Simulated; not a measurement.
## Energy of SrTiO$_{3}$ along a strain of the cell

System: SrTiO$_{3}$ (5 atoms in the cell).
Method: DFT, LDA, all-electron LAPW, scalar-relativistic; levels at fixed fractional wave vectors of a strained or displaced cell, no spin polarisation.

The 5 runs differ only in the geometry, by a strain of the cell at fixed fractional positions. Against run 3, the strain is εxx = η, εyy = η and εzz = −0.6 η. The structure derives from an entry of the Crystallography Open Database.

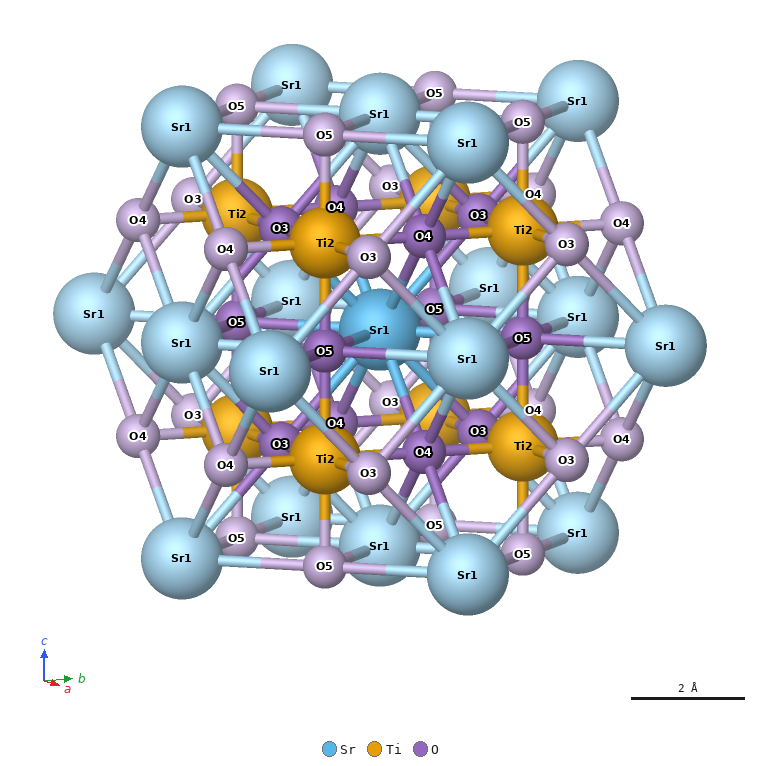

Figure 1. The structure of run 3 (ball-and-stick view of the cell of the calculation, seen slightly off an axis; neighbours outside the cell are drawn fainter; atoms are numbered from 1 in the order of the input).

**Input of run 3**
```yaml
crystal:
  lattice:
    - [3.83493332797, 0.0, 0.0]
    - [0.0, 3.83493332797, 0.0]
    - [0.0, 0.0, 3.86576696277]
  atoms:
    - { symbol: Sr, position: [0.5, 0.5, 0.5] }
    - { symbol: Ti, position: [0.0, 0.0, 0.0] }
    - { symbol: O, position: [0.5, 0.0, 0.0] }
    - { symbol: O, position: [0.0, 0.5, 0.0] }
    - { symbol: O, position: [0.0, 0.0, 0.5] }
kpoints:
  mp_grid: { grid: [6, 6, 6] }
scf:
  occupations: { method: fixed }
  convergence: { dr2_threshold: 1.0e-10 }
hamiltonian:
  xc: lda
  pseudopotentials: { kind: all_electron, lapw: { basis_error: 0.0005 } }
output:
  forces: true
  stress: true
  eigenstates:
    kpoints:
      - [0.0, 0.0, 0.0]
      - [0.5, 0.5, 0.5]
      - [-0.5, -0.5, 0.0]
      - [-0.5, 0.0, -0.5]
      - [0.0, -0.5, -0.5]
      - [0.0, -0.5, 0.0]
      - [0.0, 0.0, -0.5]
      - [-0.5, 0.0, 0.0]
  eigenvalues: true
```

Command:
```bash
dft run input.yaml --threads 1 --pin off --max-ram 3072MiB --backend cpu --events-out ev --progress --plain --runs-dir out
```

Lattice vectors (Å) and fractional positions of run 3:
```
   3.834933    0.000000    0.000000
   0.000000    3.834933    0.000000
   0.000000    0.000000    3.865767
Sr  0.500000  0.500000  0.500000
Ti  0.000000  0.000000  0.000000
O   0.500000  0.000000  0.000000
O   0.000000  0.500000  0.000000
O   0.000000  0.000000  0.500000
```

Run 4 differs from it as follows:
```diff
-    - [3.83493332797, 0.0, 0.0]
-    - [0.0, 3.83493332797, 0.0]
-    - [0.0, 0.0, 3.86576696277]
+    - [3.85420434972, 0.0, 0.0]
+    - [0.0, 3.85420434972, 0.0]
+    - [0.0, 0.0, 3.85420434972]
```

**Results, with one run withheld**

```tsv
run	strain parameter η (%)	free energy per atom, from the lowest run given (meV)	pressure (GPa)	gap on the mesh (eV)
1	−1.5086	12.77	6.57	1.81
2	−0.5015	2.62	3.16	1.83
3	0.0000	0.15	1.59	1.84
4	0.5015	?	?	?
5	1.0009	0.00	−1.26	1.82
```

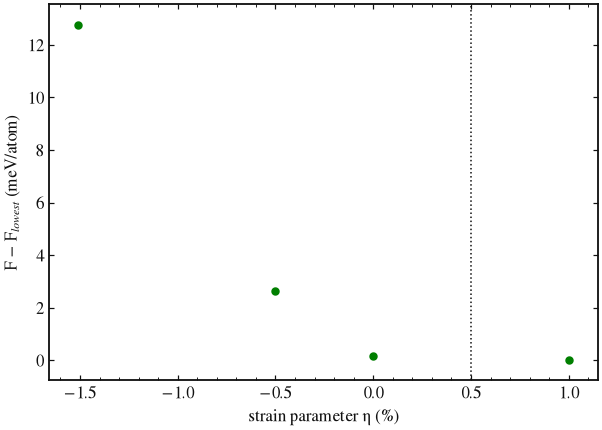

Figure 2. Free energy per atom of the runs given; the dotted line marks run 4.

Fit the runs given and predict run 4.

A quadratic polynomial in the coordinate, fitted to the 4 runs given, misses them by at most 0.03 meV per atom. With x = η + 0.2523, it reads F = 1.1855 − 5.0729 x + 3.2976 x² (meV per atom). At run 4 it gives −0.76 meV per atom, and the run itself gives −0.70. The fit has its minimum at η = 0.5169 %. The gap on the mesh lies between 1.81 eV (run 1) and 1.85 eV (run 4); run 4 has 1.85 eV. These are gaps of this functional on this mesh, which can miss the band edges; they aren't the measured gap.

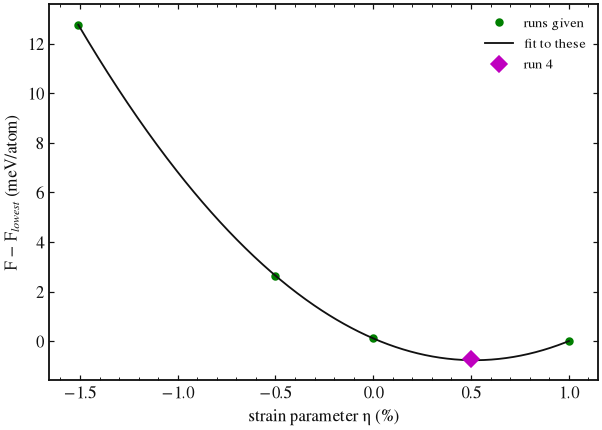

Figure 3. The fit and the withheld run.

**Output, shortened to warnings, some set-up lines, iterations and results (run 4)**
```
Basis set: ecut = 450.07571923468475 eV, 1237 PW (Γ), exchange–correlation at level 2
Symmetry: 48 space group operations
k-points: 20 of 216
Initial density: superposition of atomic densities (chi_scale 0.1, normalization cell, long waves kept (reshape's long-wave potential 0.00 eV rms))
[...]
SCF iter   1: F=—  HF=-115727.181325 eV  |F-HF|=—  |Δ(HF+E_count)|=         —  Δρ=1.40e-1  dr2=1.22e1  ethr=1.70e-2  ⟨swp⟩=2.0  Hψ=5568  notcnv=0
SCF iter   2: F=—  HF=-115723.128741 eV  |F-HF|=—  |Δ(HF+E_count)|=    4.05e0  Δρ=7.20e-2  dr2=3.94e0  ethr=1.70e-2  ⟨swp⟩=3.0  Hψ=2805  notcnv=0
SCF iter   3: F=—  HF=-115721.526468 eV  |F-HF|=—  |Δ(HF+E_count)|=    1.60e0  Δρ=4.19e-2  dr2=1.16e0  ethr=5.47e-3  ⟨swp⟩=3.0  Hψ=2699  notcnv=0
SCF iter   4: F=—  HF=-115721.217743 eV  |F-HF|=—  |Δ(HF+E_count)|=         —  Δρ=1.26e-2  dr2=1.29e-1  ethr=1.61e-3  ⟨swp⟩=3.0  Hψ=2765  notcnv=0
SCF iter   5: F=—  HF=-115721.208890 eV  |F-HF|=—  |Δ(HF+E_count)|=   8.85e-3  Δρ=9.44e-3  dr2=7.06e-2  ethr=1.79e-4  ⟨swp⟩=3.0  Hψ=2845  notcnv=0
SCF iter   6: F=—  HF=-115721.180028 eV  |F-HF|=—  |Δ(HF+E_count)|=   2.89e-2  Δρ=6.43e-4  dr2=2.44e-4  ethr=3.41e-7  ⟨swp⟩=2.5  Hψ=4815  notcnv=0
SCF iter   7: F=—  HF=-115721.179998 eV  |F-HF|=—  |Δ(HF+E_count)|=   2.95e-5  Δρ=3.35e-4  dr2=8.22e-5  ethr=3.39e-7  ⟨swp⟩=3.0  Hψ=2918  notcnv=0
SCF iter   8: F=—  HF=-115721.179973 eV  |F-HF|=—  |Δ(HF+E_count)|=   2.53e-5  Δρ=1.76e-4  dr2=2.36e-5  ethr=1.14e-7  ⟨swp⟩=2.2  Hψ=2769  notcnv=0
SCF iter   9: F=—  HF=-115721.179963 eV  |F-HF|=—  |Δ(HF+E_count)|=   9.50e-6  Δρ=6.05e-5  dr2=2.89e-6  ethr=3.28e-8  ⟨swp⟩=3.0  Hψ=2805  notcnv=0
SCF iter  10: F=—  HF=-115721.179962 eV  |F-HF|=—  |Δ(HF+E_count)|=   9.90e-7  Δρ=8.68e-6  dr2=6.83e-8  ethr=4.01e-9  ⟨swp⟩=3.0  Hψ=2818  notcnv=0
SCF iter  11: F=—  HF=-115721.179962 eV  |F-HF|=—  |Δ(HF+E_count)|=   1.92e-8  Δρ=1.21e-6  dr2=5.74e-10  ethr=9.49e-11  ⟨swp⟩=3.0  Hψ=2863  notcnv=0
SCF iter  12: F=-115721.179962 eV  HF=-115721.179962 eV  |F-HF|=4.37e-11  |Δ(HF+E_count)|=   1.38e-9  Δρ=1.68e-7  dr2=1.11e-11  ethr=1.59e-11 (applied; sched 1.00e-12)  …
SCF 1 converged in 12 iterations: F = -115721.179962 eV  dr2 = 1.11e-11
NSCF: frozen V_eff on 8 k-points
SCF converged after 12 iterations
Free energy (F): -115721.179962 eV
Harris-Foulkes:  -115721.179962 eV  (|F-HF|=4.37e-11)
Internal energy: -115721.179962 eV  (E = F + TS)
E sigma→0 (E₀):  -115721.179962 eV
Fermi energy:    11.196985 eV
--- Per-component energies (eV) ---
  E_band       = -9800.254436
  E_kinetic    = 118446.615065
  E_xc         = -4524.357744
  E_electrostatic = -229643.437283  (all electrons and nuclei)
  E_smearing   = -0.000000  (= −TS)
  E_closure    = 0.000000  (closes the sum)
  E_atoms      = -115677.892238  (free atoms, spherical and without spin; not in F)
  Σ components = -115721.179962   (vs F -115721.179962, Δ=0.00e0)
  Basis errors (estimates in eV, not in F): energy 2.3e-4 per atom: plane waves 2.0e-4 (1.2e-4 summed), levels above the bands 0.0e0, relativity 1.1e-8, radial functions 2.0e-5, core shells 1.2e-13; eigenvalues (radial functions only) 3.8e-6; not estimated: angular momenta, meshes, grids; target …
--- Forces (eV/Å), atoms counted from 1 ---
  atom   1  Sr     0.00000000     0.00000000     0.00000000
  atom   2  Ti    -0.00000000    -0.00000000    -0.00000000
  atom   3  O     -0.00000000    -0.00000000     0.00000000
  atom   4  O      0.00000000     0.00000000     0.00000000
  atom   5  O      0.00000000    -0.00000000     0.00000000
  max |Σ_I F_I| component: 4.97e-29 eV/Å
--- Stress (GPa, compression-positive) ---
        0.125951       0.000000       0.000000
        0.000000       0.125951       0.000000
        0.000000       0.000000       0.125951
  P = ⅓ Tr σ = 0.1260 GPa (1.260 kbar)
```

Timing: 5 timed runs behind this (inputs of 5 atoms) took 32 to 64 s of wall time each (median 63 s), on one thread of Intel Xeon Platinum 8375C (Ice Lake). The hosts were shared with other jobs. The program was a development build.
